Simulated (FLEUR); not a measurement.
# CrCuO2: parallel and opposed starts, part 4 of 5

Aim: find out whether CrCuO2 carries moments, and which collinear order costs least.

FLEUR MaX-R8.1; PBE with U = 3.5 eV on Cr d and U = 6 eV on Cu d; all-electron FLAPW, Dirac cores, scalar-relativistic bands.

So far, largest spin moment in the muffin-tin sphere (μB): step 2 (start 1: ferro ++) 2.93; step 3 (start 2: antiferro q=(0,1/2,1/2) +-+-) 2.89; step 4 (start 3: antiferro q=(0,0,1/2) +-+-) 2.89.

## (6) Order 5, typed as antiferro q=(0,1/2,1/2) +--+

Another pattern of signs weighs the neighbour shells otherwise.

This order needs a doubled cell of 8 atoms. The mesh is halved along the doubled vector, so that both cells sample the same points. The k list default-1 (kpts.xml, not shown) is a Γ-centred 10×5×10 mesh.

Input file inp.xml:

```
<?xml version="1.0" encoding="UTF-8" standalone="no"?>
<fleurInput fleurInputVersion="0.39">
   <comment>
      CrCuO2
   </comment>
   <calculationSetup>
      <cutoffs Kmax="4.4" Gmax="13.2" GmaxXC="13.2" numbands="0"/>
      <scfLoop itmax="120" minDistance="0.0001" maxIterBroyd="15" imix="Anderson" alpha="0.05" precondParam="0.0" spinf="2.0" sdNocoIR="T"/>
      <coreElectrons ctail="T" frcor="F" kcrel="0" coretail_lmax="0"/>
      <xcFunctional name="pbe" relativisticCorrections="F"/>
      <magnetism jspins="2"/>
      <soc l_soc="F" theta="0.0" phi="0.0" spav="F"/>
      <expertModes spex="0" secvar="F"/>
      <geometryOptimization l_f="F" forcealpha="1.0" forcemix="BFGS" epsdisp="0.00001" epsforce="0.00001"/>
      <ldaU l_linMix="F" mixParam="0.05" spinf="1.0"/>
   </calculationSetup>
   <cell>
      <bzIntegration valenceElectrons="74.0" mode="hist" fermiSmearingEnergy="0.00183747">
         <kPointListSelection listName="default-1"/>
         <xi:include xmlns:xi="http://www.w3.org/2001/XInclude" href="kpts.xml"> </xi:include>
      </bzIntegration>
      <xi:include xmlns:xi="http://www.w3.org/2001/XInclude" href="sym.xml"> </xi:include>
      <bulkLattice scale="1.0">
         <bravaisMatrix>
            <row-1>    2.8094558294428196     1.6220400793972072    10.7714389102200006</row-1>
            <row-2>   -5.6189116588856391     3.2440801587944144    21.5428778204400011</row-2>
            <row-3>   -2.8094558294428196    -1.6220400793972072    21.5428778204400011</row-3>
         </bravaisMatrix>
      </bulkLattice>
   </cell>
   <atomSpecies>
      <species name="Chromium (3.000" element="Cr" atomicNumber="24">
         <mtSphere radius="2.44" gridPoints="807" logIncrement="0.015"/>
         <atomicCutoffs lmax="10" lnonsphr="8"/>
         <electronConfig flipSpins="F">
            <coreConfig>(1s1/2) (2s1/2) (2p1/2) (2p3/2)</coreConfig>
            <valenceConfig>(3s1/2) (3p1/2) (3p3/2) (4s1/2) (3d3/2) (3d5/2)</valenceConfig>
            <stateOccupation state="(4s1/2)" spinUp="0.5" spinDown="0.5"/>
            <stateOccupation state="(3d3/2)" spinUp="1.0" spinDown="1.0"/>
            <stateOccupation state="(3d5/2)" spinUp="3.0" spinDown="0.0"/>
         </electronConfig>
         <energyParameters s="4" p="4" d="3" f="4"/>
         <ldaU l="2" U="3.5" J="0.0" l_amf="F"/>
         <lo type="SCLO" l="0" n="3" eDeriv="0"/>
         <lo type="SCLO" l="1" n="3" eDeriv="0"/>
      </species>
      <species name="Chromium (-3.000" element="Cr" atomicNumber="24">
         <mtSphere radius="2.44" gridPoints="807" logIncrement="0.015"/>
         <atomicCutoffs lmax="10" lnonsphr="8"/>
         <electronConfig flipSpins="F">
            <coreConfig>(1s1/2) (2s1/2) (2p1/2) (2p3/2)</coreConfig>
            <valenceConfig>(3s1/2) (3p1/2) (3p3/2) (4s1/2) (3d3/2) (3d5/2)</valenceConfig>
            <stateOccupation state="(4s1/2)" spinUp="0.5" spinDown="0.5"/>
            <stateOccupation state="(3d3/2)" spinUp="1.0" spinDown="1.0"/>
            <stateOccupation state="(3d5/2)" spinUp="0.0" spinDown="3.0"/>
         </electronConfig>
         <energyParameters s="4" p="4" d="3" f="4"/>
         <ldaU l="2" U="3.5" J="0.0" l_amf="F"/>
         <lo type="SCLO" l="0" n="3" eDeriv="0"/>
         <lo type="SCLO" l="1" n="3" eDeriv="0"/>
      </species>
      <species name="Copper (Cu-1.001" element="Cu" atomicNumber="29">
         <mtSphere radius="2.17" gridPoints="717" logIncrement="0.017"/>
         <atomicCutoffs lmax="8" lnonsphr="6"/>
         <electronConfig flipSpins="F">
            <coreConfig>(1s1/2) (2s1/2) (2p1/2) (2p3/2) (3s1/2) (3p1/2) (3p3/2)</coreConfig>
            <valenceConfig>(4s1/2) (3d3/2) (3d5/2)</valenceConfig>
            <stateOccupation state="(4s1/2)" spinUp="0.0" spinDown="1.0"/>
         </electronConfig>
         <energyParameters s="4" p="4" d="3" f="4"/>
         <ldaU l="2" U="6.0" J="0.0" l_amf="F"/>
      </species>
      <species name="Copper (Cu1.001" element="Cu" atomicNumber="29">
         <mtSphere radius="2.17" gridPoints="717" logIncrement="0.017"/>
         <atomicCutoffs lmax="8" lnonsphr="6"/>
         <electronConfig flipSpins="F">
            <coreConfig>(1s1/2) (2s1/2) (2p1/2) (2p3/2) (3s1/2) (3p1/2) (3p3/2)</coreConfig>
            <valenceConfig>(4s1/2) (3d3/2) (3d5/2)</valenceConfig>
            <stateOccupation state="(4s1/2)" spinUp="1.0" spinDown="0.0"/>
         </electronConfig>
         <energyParameters s="4" p="4" d="3" f="4"/>
         <ldaU l="2" U="6.0" J="0.0" l_amf="F"/>
      </species>
      <species name="Oxygen (O)" element="O" atomicNumber="8">
         <mtSphere radius="1.23" gridPoints="407" logIncrement="0.026"/>
         <atomicCutoffs lmax="6" lnonsphr="4"/>
         <electronConfig flipSpins="F">
            <coreConfig>(1s1/2)</coreConfig>
            <valenceConfig>(2s1/2) (2p1/2) (2p3/2)</valenceConfig>
            <stateOccupation state="(2p1/2)" spinUp="0.666667" spinDown="0.666667"/>
            <stateOccupation state="(2p3/2)" spinUp="1.333333" spinDown="1.333333"/>
         </electronConfig>
         <energyParameters s="2" p="2" d="3" f="4"/>
      </species>
   </atomSpecies>
   <atomGroups>
      <atomGroup species="Chromium (3.000">
         <relPos label="                   1">1.000/2.000 .0000000000 1.000/2.000</relPos>
         <force calculate="T" relaxXYZ="TTT"/>
      </atomGroup>
      <atomGroup species="Chromium (-3.000">
         <relPos label="                   2">1.000/2.000 1.000/2.000 1.000/2.000</relPos>
         <force calculate="T" relaxXYZ="TTT"/>
      </atomGroup>
      <atomGroup species="Copper (Cu-1.001">
         <relPos label="                   3">.0000000000 .0000000000 .0000000000</relPos>
         <force calculate="T" relaxXYZ="TTT"/>
      </atomGroup>
      <atomGroup species="Copper (Cu1.001">
         <relPos label="                   4">.0000000000 1.000/2.000 .0000000000</relPos>
         <force calculate="T" relaxXYZ="TTT"/>
      </atomGroup>
      <atomGroup species="Oxygen (O)">
         <relPos label="                   5">.1079200000 .0000000000 .1079200000</relPos>
         <relPos label="                   7">-.1079200000 .0000000000 -.1079200000</relPos>
         <force calculate="T" relaxXYZ="TTT"/>
      </atomGroup>
      <atomGroup species="Oxygen (O)">
         <relPos label="                   6">.1079200000 1.000/2.000 .1079200000</relPos>
         <relPos label="                   8">-.1079200000 1.000/2.000 -.1079200000</relPos>
         <force calculate="T" relaxXYZ="TTT"/>
      </atomGroup>
   </atomGroups>
   <output dos="F" band="F" slice="F">
      <bandDOS minEnergy="-.5*Htr" maxEnergy="0.5*Htr" sigma="0.015" storeEVData="T"/>
      <plotting iplot="0" polar="F">
         <plot TwoD="T" vec1="  1.0  0.0  0.0" vec2="  0.0  1.0  0.0" vec3="  0.0  0.0  1.0" zero="  0.0  0.0  0.0" file="plot"/>
      </plotting>
      <moessbauerParams electricFieldGradient="F" isomerShift="F" coreHyperfine="F" valenceHyperfine="F"/>
   </output>
</fleurInput>
```

Input file crystal.txt:

```
CrCuO2
&input film=F cartesian=F /
1.48670000000  0.85834664520  5.70000000000
-2.97340000000  1.71669329040  11.40000000000
-1.48670000000  -0.85834664520  11.40000000000
1.8897261246
1.0 1.0 1.0

8
24 0.50000000000  0.00000000000  0.50000000000 : 3.000
24 0.50000000000  0.50000000000  0.50000000000 : -3.000
29 0.00000000000  0.00000000000  0.00000000000 : -1.001
29 0.00000000000  0.50000000000  0.00000000000 : 1.001
8 0.10792000000  0.00000000000  0.10792000000
8 0.10792000000  0.50000000000  0.10792000000
8 0.89208000000  0.00000000000  0.89208000000
8 0.89208000000  0.50000000000  0.89208000000

&kpt div1=10 div2=5 div3=10 gamma=T /
```

Run with:

```sh
$ OMP_NUM_THREADS=1 inpgen -f crystal.txt > inpgen.log  # inp.xml is then edited as shown
$ OMP_NUM_THREADS=1 mpirun -n 4 fleur_MPI > fleur.log
```

Output:

```text
[banner, memory and clock lines left out]
Welcome to FLEUR        (www.flapw.de)
      MaX-Release 8.1          (www.max-centre.eu)

 ========== k-point set info ==========
 Selected k-point list: default-1
 k-point list type: mesh
 10 x 5 x 10
 Number of k points: 252

 [... set-up left out ...]
 no density matrix found ... skipping LDA+U
 Reset of history
 Iteration:     1   Distance:      43.35121650 me/bohr^3
 Iteration:     2   Distance:      33.47562103 me/bohr^3
 Iteration:     3   Distance:      29.02166154 me/bohr^3
[...]
[... left out ...]
            <freeEnergy value="-5712.5591062687"/>
            <extrapolationTo0K value="-5712.5591062687"/>
         </totalEnergy>
         [... left out ...]
         <ldaUDensityMatrixConvergence>
            <distance spin="1" distance="0.000027"/>
            <distance spin="2" distance="0.000027"/>
         </ldaUDensityMatrixConvergence>
         <densityConvergence units="me/bohr^3">
            <chargeDensity spin="1" distance="0.0001577680"/>
            <chargeDensity spin="2" distance="0.0001577679"/>
            <overallChargeDensity distance="0.0002548903"/>
            <spinDensity distance="0.0001859944"/>
         </densityConvergence>
      </iteration>
```

It took 20 min on 4 MPI ranks of Intel Xeon 6975P-C (Granite Rapids), shared host; peak memory 1.1 GiB.

The run was cut off at its time limit.

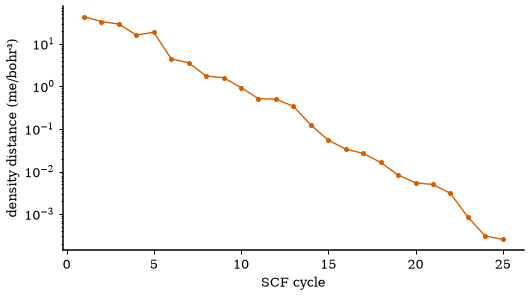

Distance of input and output densities by cycle.

After 25 cycles the density distance stands at 2.5e-4 me/bohr³, still falling.

## (7) Start 6: ferri +-

Another pattern of signs weighs the neighbour shells otherwise.

The k list default-1 (kpts.xml, not shown) is a Γ-centred 10×10×10 mesh. The seed on Cu dies away in this run, so the pattern is judged on the other seeded atoms.

Input file inp.xml:

```
<?xml version="1.0" encoding="UTF-8" standalone="no"?>
<fleurInput fleurInputVersion="0.39">
   <comment>
      CrCuO2
   </comment>
   <calculationSetup>
      <cutoffs Kmax="4.4" Gmax="13.2" GmaxXC="13.2" numbands="0"/>
      <scfLoop itmax="120" minDistance="0.0001" maxIterBroyd="15" imix="Anderson" alpha="0.05" precondParam="0.0" spinf="2.0" sdNocoIR="T"/>
      <coreElectrons ctail="T" frcor="F" kcrel="0" coretail_lmax="0"/>
      <xcFunctional name="pbe" relativisticCorrections="F"/>
      <magnetism jspins="2"/>
      <soc l_soc="F" theta="0.0" phi="0.0" spav="F"/>
      <expertModes spex="0" secvar="F"/>
      <geometryOptimization l_f="F" forcealpha="1.0" forcemix="BFGS" epsdisp="0.00001" epsforce="0.00001"/>
      <ldaU l_linMix="F" mixParam="0.05" spinf="1.0"/>
   </calculationSetup>
   <cell>
      <bzIntegration valenceElectrons="37.0" mode="hist" fermiSmearingEnergy="0.00183747">
         <kPointListSelection listName="default-1"/>
         <xi:include xmlns:xi="http://www.w3.org/2001/XInclude" href="kpts.xml"> </xi:include>
      </bzIntegration>
      <xi:include xmlns:xi="http://www.w3.org/2001/XInclude" href="sym.xml"> </xi:include>
      <bulkLattice scale="1.0">
         <bravaisMatrix>
            <row-1>    2.8094558294428196     1.6220400793972072    10.7714389102200006</row-1>
            <row-2>   -2.8094558294428196     1.6220400793972072    10.7714389102200006</row-2>
            <row-3>    0.0000000000000000    -3.2440801587944144    10.7714389102200006</row-3>
         </bravaisMatrix>
      </bulkLattice>
   </cell>
   <atomSpecies>
      <species name="Chromium (3.000" element="Cr" atomicNumber="24">
         <mtSphere radius="2.44" gridPoints="807" logIncrement="0.015"/>
         <atomicCutoffs lmax="10" lnonsphr="8"/>
         <electronConfig flipSpins="F">
            <coreConfig>(1s1/2) (2s1/2) (2p1/2) (2p3/2)</coreConfig>
            <valenceConfig>(3s1/2) (3p1/2) (3p3/2) (4s1/2) (3d3/2) (3d5/2)</valenceConfig>
            <stateOccupation state="(4s1/2)" spinUp="0.5" spinDown="0.5"/>
            <stateOccupation state="(3d3/2)" spinUp="1.0" spinDown="1.0"/>
            <stateOccupation state="(3d5/2)" spinUp="3.0" spinDown="0.0"/>
         </electronConfig>
         <energyParameters s="4" p="4" d="3" f="4"/>
         <ldaU l="2" U="3.5" J="0.0" l_amf="F"/>
         <lo type="SCLO" l="0" n="3" eDeriv="0"/>
         <lo type="SCLO" l="1" n="3" eDeriv="0"/>
      </species>
      <species name="Copper (Cu-1.001" element="Cu" atomicNumber="29">
         <mtSphere radius="2.17" gridPoints="717" logIncrement="0.017"/>
         <atomicCutoffs lmax="8" lnonsphr="6"/>
         <electronConfig flipSpins="F">
            <coreConfig>(1s1/2) (2s1/2) (2p1/2) (2p3/2) (3s1/2) (3p1/2) (3p3/2)</coreConfig>
            <valenceConfig>(4s1/2) (3d3/2) (3d5/2)</valenceConfig>
            <stateOccupation state="(4s1/2)" spinUp="0.0" spinDown="1.0"/>
         </electronConfig>
         <energyParameters s="4" p="4" d="3" f="4"/>
         <ldaU l="2" U="6.0" J="0.0" l_amf="F"/>
      </species>
      <species name="Oxygen (O)" element="O" atomicNumber="8">
         <mtSphere radius="1.23" gridPoints="407" logIncrement="0.026"/>
         <atomicCutoffs lmax="6" lnonsphr="4"/>
         <electronConfig flipSpins="F">
            <coreConfig>(1s1/2)</coreConfig>
            <valenceConfig>(2s1/2) (2p1/2) (2p3/2)</valenceConfig>
            <stateOccupation state="(2p1/2)" spinUp="0.666667" spinDown="0.666667"/>
            <stateOccupation state="(2p3/2)" spinUp="1.333333" spinDown="1.333333"/>
         </electronConfig>
         <energyParameters s="2" p="2" d="3" f="4"/>
      </species>
   </atomSpecies>
   <atomGroups>
      <atomGroup species="Chromium (3.000">
         <relPos label="                   1">1.000/2.000 1.000/2.000 1.000/2.000</relPos>
         <force calculate="T" relaxXYZ="TTT"/>
      </atomGroup>
      <atomGroup species="Copper (Cu-1.001">
         <relPos label="                   2">.0000000000 .0000000000 .0000000000</relPos>
         <force calculate="T" relaxXYZ="TTT"/>
      </atomGroup>
      <atomGroup species="Oxygen (O)">
         <relPos label="                   3">.1079200000 .1079200000 .1079200000</relPos>
         <relPos label="                   4">-.1079200000 -.1079200000 -.1079200000</relPos>
         <force calculate="T" relaxXYZ="TTT"/>
      </atomGroup>
   </atomGroups>
   <output dos="F" band="F" slice="F">
      <bandDOS minEnergy="-.5*Htr" maxEnergy="0.5*Htr" sigma="0.015" storeEVData="T"/>
      <plotting iplot="0" polar="F">
         <plot TwoD="T" vec1="  1.0  0.0  0.0" vec2="  0.0  1.0  0.0" vec3="  0.0  0.0  1.0" zero="  0.0  0.0  0.0" file="plot"/>
      </plotting>
      <moessbauerParams electricFieldGradient="F" isomerShift="F" coreHyperfine="F" valenceHyperfine="F"/>
   </output>
</fleurInput>
```

Input file crystal.txt:

```
CrCuO2
&input film=F cartesian=F /
1.48670000000  0.85834664520  5.70000000000
-1.48670000000  0.85834664520  5.70000000000
0.00000000000  -1.71669329040  5.70000000000
1.8897261246
1.0 1.0 1.0

4
24 0.50000000000  0.50000000000  0.50000000000 : 3.000
29 0.00000000000  0.00000000000  0.00000000000 : -1.001
8 0.10792000000  0.10792000000  0.10792000000
8 0.89208000000  0.89208000000  0.89208000000

&kpt div1=10 div2=10 div3=10 gamma=T /
```

Output:

```text
[banner, memory and clock lines left out]
Welcome to FLEUR        (www.flapw.de)
      MaX-Release 8.1          (www.max-centre.eu)

 ========== k-point set info ==========
 Selected k-point list: default-1
 k-point list type: mesh
 10 x 10 x 10
 Number of k points: 116

 [... set-up left out ...]
 no density matrix found ... skipping LDA+U
 Reset of history
 Iteration:     1   Distance:      43.31078603 me/bohr^3
 Iteration:     2   Distance:      33.34645383 me/bohr^3
 Iteration:     3   Distance:      28.97987684 me/bohr^3
[...]
[... left out ...]
            <freeEnergy value="-2856.2794211233"/>
            <extrapolationTo0K value="-2856.2794211233"/>
         </totalEnergy>
         [... left out ...]
         <ldaUDensityMatrixConvergence>
            <distance spin="1" distance="0.000002"/>
            <distance spin="2" distance="0.000001"/>
         </ldaUDensityMatrixConvergence>
         <densityConvergence units="me/bohr^3">
            <chargeDensity spin="1" distance="0.0000313178"/>
            <chargeDensity spin="2" distance="0.0000254710"/>
            <overallChargeDensity distance="0.0000395929"/>
            <spinDensity distance="0.0000411285"/>
         </densityConvergence>
      </iteration>
```

It took 90 s on 4 MPI ranks; peak memory 0.36 GiB.

Read from the output:

```yaml
free_energy: -77723.3226 eV
program_s_band_gap_on_this_mesh_in_a_metal_only_a_level_spacing: 2.033 eV
net_moment: 3 μB
final_state: ferromagnetic
largest_moment: 2.931 μB
```

It lies level with the first start, and its largest moment is 2.93 μB against 2.93 μB.

(Part 4 of 5 ends here.)

[Logs and program files are shortened in this print: banners, set-up blocks, solver, clock and traceback lines can be left out without a mark of their own.]

[Logs are printed without paths, hosts, clocks, repeated set-up lines and the standing remarks that a program may print on its own settings, such as how far it seeks lower states.]

[Hosts, paths, dates, database ids (printed as entryN), source tags and the programs' standing remarks are cut or masked in the printed files.]

[Where a cell is said to come from a database of computed structures, the database is the Materials Project.]
